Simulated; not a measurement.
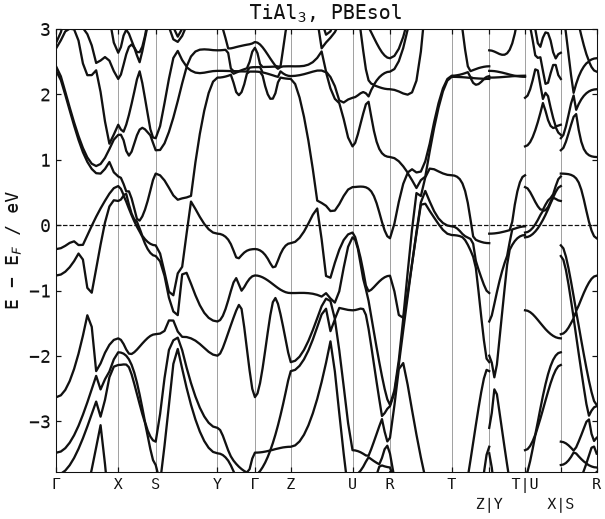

Band structure. Energies are counted from the Fermi level.

### What lattice type does the k path imply?

A primitive orthorhombic lattice: the path Γ–X–S–Y–Γ–Z–U–R–T–Z|Y–T|U–X|S–R runs through the special points of its Brillouin zone.

Input of the run:

```yaml
crystal:
  lattice:
    - [2.839677, 0.0, 0.0]
    - [0.0, 4.681264, 0.0]
    - [0.0, 0.0, 4.900742]
  atoms:
    - { symbol: Ti, position: [0.0, 0.5, 0.165916] }
    - { symbol: Al, position: [0.0, 0.0, 0.8359] }
    - { symbol: Al, position: [0.5, 0.0, 0.330912] }
    - { symbol: Al, position: [0.5, 0.5, 0.667271] }
hamiltonian:
  xc: pbesol
  pseudopotentials: { kind: paw, source: jth, xc_functional: pbe }
kpoints:
  mp_grid: { grid: [9, 6, 6] }
  band_path:
    path:
      - [[0.0, 0.0, 0.0], [0.5, 0.0, 0.0], [0.5, 0.5, 0.0], [0.0, 0.5, 0.0], [0.0, 0.0, 0.0], [0.0, 0.0, 0.5], [0.5, 0.0, 0.5], [0.5, 0.5, 0.5], [0.0, 0.5, 0.5], [0.0, 0.0, 0.5]]
      - [[0.0, 0.5, 0.0], [0.0, 0.5, 0.5]]
      - [[0.5, 0.0, 0.5], [0.5, 0.0, 0.0]]
      - [[0.5, 0.5, 0.0], [0.5, 0.5, 0.5]]
    npoints: 14
scf:
  occupations: { method: fermi_dirac, width: 0.05 }
  n_extra_bands: 10
output:
  forces: true
  stress: true
  eigenvalues: true
  fatbands: false
```

System: TiAl$_{3}$, space group Pmm2 (No. 25), 4 atoms in the cell.

Method: PBEsol, JTH PAW, no spin polarisation, no spin-orbit coupling, 9×6×6 k mesh, 1230 eV cutoff, Fermi-Dirac smearing of 0.05 eV.

### Metal, semiconductor or insulator?

A metal: bands cross the Fermi level along this path.

### Which levels at Y lie nearest to the Fermi level?

At Y the nearest levels lie 0.13 eV below and 2.26 eV above the Fermi level.

The PAW data sets were made with another functional. The cell comes from a database of computed structures, and whether it is the stable form of this composition wasn't checked. Bands are joined in order of energy, so crossings between the computed points show as kinks or gaps. In reduced coordinates of the cell that was run, X is (0.5, 0, 0), S is (0.5, 0.5, 0), Y is (0, 0.5, 0), Z is (0, 0, 0.5), U is (0.5, 0, 0.5), R is (0.5, 0.5, 0.5) and T is (0, 0.5, 0.5).

Time and hardware: the PBEsol band structure behind this (4 atoms in its input) needed 83 s (wall time) on 2 threads of Arm Neoverse N1, with a peak memory of 0.84 GiB. Command: `dft run input.yaml --threads 2 --pin off --max-ram 5632MiB --backend cpu --events-out ev --progress --plain --runs-dir out`. The host was shared, so the time is rough. The program was a development build.
